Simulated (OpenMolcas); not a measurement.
## Run report: Ni²⁺, multiconfigurational calculation

System: Ni²⁺, among 2 point charges of −2 e at 1.81 Å, linear (D∞h), whose field is part of the energies.
Method: state-averaged SS-CASPT2, IPEA shift 0.25, imaginary shift 0.1 hartree, closed shells 3s 3p correlated, active space 8 electrons in the shell 3d, basis ANO-RCC-VDZP, DKH2 scalar Hamiltonian, spin-orbit coupling by RASSI with atomic mean-field integrals (OpenMolcas).

**Input file**
```
&GATEWAY
Coord
1

Ni 0.0 0.0 0.0
Basis=ANO-RCC-VDZP
Group=XYZ
NoMove
AngMom=0.0 0.0 0.0
AMFI
XField
1 Angstrom 0
0.000000 0.000000 1.810000 -2.000000
&SEWARD
&RASSCF
FileOrb=start.orb
Symmetry=1
Spin=3
nActEl=8 0 0
Inactive=3 6
Ras2=5 0
CIRoot=10 10 1
SDav=10
CIMx=300
Iter=120 100
PrWF=0.3
OrbListing=Nothing
MaxOrb=0
>>> COPY $Project.JobIph JOB001
&RASSCF
FileOrb=start.orb
Symmetry=1
Spin=1
nActEl=8 0 0
Inactive=3 6
Ras2=5 0
CIRoot=15 15 1
SDav=15
CIMx=300
Iter=120 100
PrWF=0.3
OrbListing=Nothing
MaxOrb=0
>>> COPY $Project.JobIph JOB002
&RASSI
NrOfJobIphs=2 10 15
1 2 3 4 5 6 7 8 9 10
1 2 3 4 5 6 7 8 9 10 11 12 13 14 15
IphNames
JOB001
JOB002
EJob
SpinOrbit
DIPRint=1.0
SOCoupling=1000.0
Subsets=2
Property=9
'ANGMOM' 1 'ANGMOM' 2 'ANGMOM' 3 'MLTPL  1' 1 'MLTPL  1' 2 'MLTPL  1' 3
'AMFI' 1 'AMFI' 2 'AMFI' 3
SOProperty=3
'ANGMOM' 1 'ANGMOM' 2 'ANGMOM' 3
>>> COPY JOB001 $Project.JobIph
&CASPT2
Multistate=10 1 2 3 4 5 6 7 8 9 10
NoMult
Frozen=2 3
IPEA=0.25
Imaginary=0.1
MaxIter=60
WThr=0.0 0.3 0.05
PrWF=0.5
NoMix
>>> COPY JOB002 $Project.JobIph
&CASPT2
Multistate=15 1 2 3 4 5 6 7 8 9 10 11 12 13 14 15
NoMult
Frozen=2 3
IPEA=0.25
Imaginary=0.1
MaxIter=60
WThr=0.0 0.3 0.05
PrWF=0.5
NoMix
```

The file start.orb holds starting orbitals from an earlier step. A driver script formed the levels outside the program, from RASSI's spin-orbit matrix and the CASPT2 energies (for multi-state variants, the effective Hamiltonian), averaged over the components of each term or state. The log and the time are those of the CASPT2 step.

Hardware: 1 thread of Arm Neoverse V1, 24 GiB of memory available, shared host.

Run as:
```bash
OMP_NUM_THREADS=1 MOLCAS_MEM=1689 MOLCAS_PROJECT=a pymolcas a.inp > a.log  # once for each step of the input, in one work folder
```

**Log (extracts)**
```
--- CASPT2 ---
Orbital specifications:
      -----------------------

      Symmetry species                           1   2
                                                ag  au
      Frozen orbitals                            2   3
      Inactive orbitals                          1   3
      Active orbitals                            5   0
      Secondary orbitals                         7  13
      Deleted orbitals                           0   0
      Number of basis functions                 15  19
Type of calculation                        SS-CASPT2
      Fock operator                              state-specific
      IPEA shift                                 0.25
      Real shift                                 0.00
      Imaginary shift                            0.10
      The input orbitals will be transformed to quasi-canonical
Reference energy:       -1520.5769164556
      E2 (Non-variational):      -0.4782586884
      Shift correction:          -0.0001577569
      E2 (Variational):          -0.4784164453
      Total energy:           -1521.0553329010
      Residual norm:              0.0000004719
      Reference weight:           0.92939
      Contributions to the CASPT2 correlation energy
      Active & Virtual Only:         -0.2423881554
      One Inactive Excited:          -0.1808992622
      Two Inactive Excited:          -0.0549712707
Reference energy:       -1520.5761724309
      E2 (Non-variational):      -0.4764803202
      Shift correction:          -0.0001916125
      E2 (Variational):          -0.4766719327
      Total energy:           -1521.0528443635
      Residual norm:              0.0000008215
      Reference weight:           0.92896
      Contributions to the CASPT2 correlation energy
      Active & Virtual Only:         -0.2407753936
      One Inactive Excited:          -0.1804297633
      Two Inactive Excited:          -0.0552751632
::    CASPT2 Root  1     Total energy:  -1521.05533290
::    CASPT2 Root  2     Total energy:  -1521.05284436
::    CASPT2 Root  3     Total energy:  -1521.05284436
::    CASPT2 Root  4     Total energy:  -1521.02401044
::    CASPT2 Root  5     Total energy:  -1521.02401056
::    CASPT2 Root  6     Total energy:  -1521.01967482
::    CASPT2 Root  7     Total energy:  -1521.01967482
::    CASPT2 Root  8     Total energy:  -1520.96842972
::    CASPT2 Root  9     Total energy:  -1520.96842970
::    CASPT2 Root 10     Total energy:  -1520.90052871
--- CASPT2 ---
Orbital specifications:
      -----------------------

      Symmetry species                           1   2
                                                ag  au
      Frozen orbitals                            2   3
      Inactive orbitals                          1   3
      Active orbitals                            5   0
      Secondary orbitals                         7  13
      Deleted orbitals                           0   0
      Number of basis functions                 15  19
Type of calculation                        SS-CASPT2
      Fock operator                              state-specific
      IPEA shift                                 0.25
      Real shift                                 0.00
      Imaginary shift                            0.10
      The input orbitals will be transformed to quasi-canonical
Reference energy:       -1520.5101372693
      E2 (Non-variational):      -0.4693007853
      Shift correction:          -0.0001269788
      E2 (Variational):          -0.4694277641
      Total energy:           -1520.9795650334
      Residual norm:              0.0000005966
      Reference weight:           0.93458
      Contributions to the CASPT2 correlation energy
      Active & Virtual Only:         -0.2345480949
      One Inactive Excited:          -0.1773299790
      Two Inactive Excited:          -0.0574227114
Reference energy:       -1520.5015547325
      E2 (Non-variational):      -0.4930796249
      Shift correction:          -0.0001899591
      E2 (Variational):          -0.4932695840
      Total energy:           -1520.9948243165
      Residual norm:              0.0000003108
      Reference weight:           0.92529
      Contributions to the CASPT2 correlation energy
      Active & Virtual Only:         -0.2488792696
      One Inactive Excited:          -0.1830978924
      Two Inactive Excited:          -0.0611024629
::    CASPT2 Root  1     Total energy:  -1520.97956503
::    CASPT2 Root  2     Total energy:  -1520.99482432
::    CASPT2 Root  3     Total energy:  -1520.99481746
::    CASPT2 Root  4     Total energy:  -1520.98274543
::    CASPT2 Root  5     Total energy:  -1520.98274542
::    CASPT2 Root  6     Total energy:  -1520.95248125
::    CASPT2 Root  7     Total energy:  -1520.94849918
::    CASPT2 Root  8     Total energy:  -1520.94849918
::    CASPT2 Root  9     Total energy:  -1520.94139228
::    CASPT2 Root 10     Total energy:  -1520.94139202
::    CASPT2 Root 11     Total energy:  -1520.91610962
::    CASPT2 Root 12     Total energy:  -1520.91610957
::    CASPT2 Root 13     Total energy:  -1520.86537028
::    CASPT2 Root 14     Total energy:  -1520.86537219
::    CASPT2 Root 15     Total energy:  -1520.78417359
```

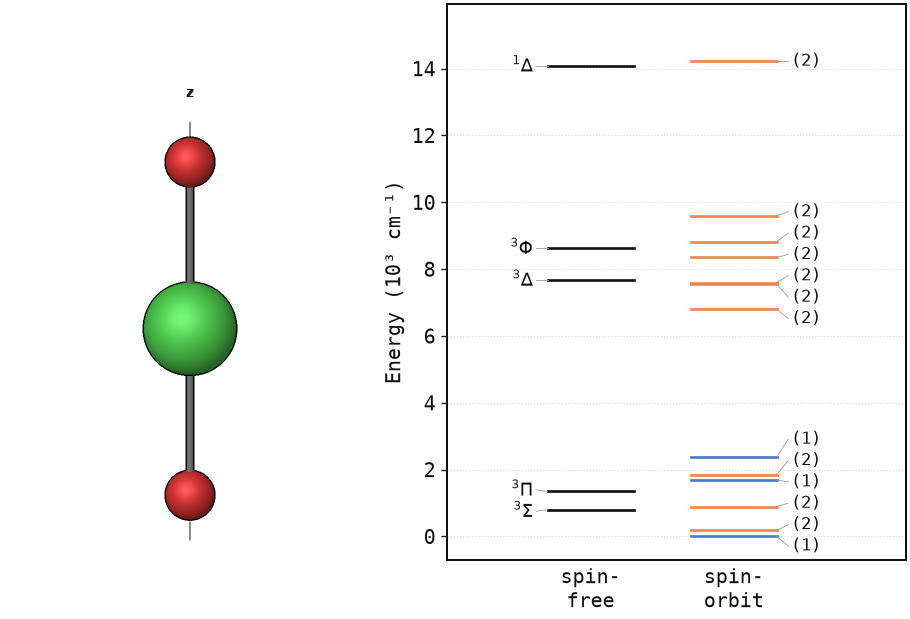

Figure 1. Ni²⁺ (3d⁸) among 2 point charges of −2 e at 1.81 Å, arranged as: linear (D∞h), with its levels. Labels give the representation in O, Td, D4 or D3 as the site allows (double group for half-integer spin) where it could be assigned and, in brackets, the degeneracy; spin-free states, where drawn, share the zero of the spin-orbit levels. The ground level is non-degenerate, 100 % from states of spin multiplicity 3. The next level lies at 177 cm⁻¹. The lowest spin-free state is ³Σ, from the free-ion F term; of the same spin there follow at 546 cm⁻¹ (³Π), 6,870 cm⁻¹ (³Δ) and 7,830 cm⁻¹ (³Φ) above it.

**Results in brief**

```
                                 quantity                value
                                  outcome            converged
      energy of the lowest spin-free term  −1521.05533 hartree
    energy of the lowest spin-orbit level  −1521.05898 hartree
                CASPT2 correlation energy      −0.4784 hartree
largest spread among components of a term             1.5 cm⁻¹
                  lowest reference weight                0.922
                                wall time                1.8 s
```

**Remarks**

To bear in mind: point charges lack covalency, field too small at true ligand charges.
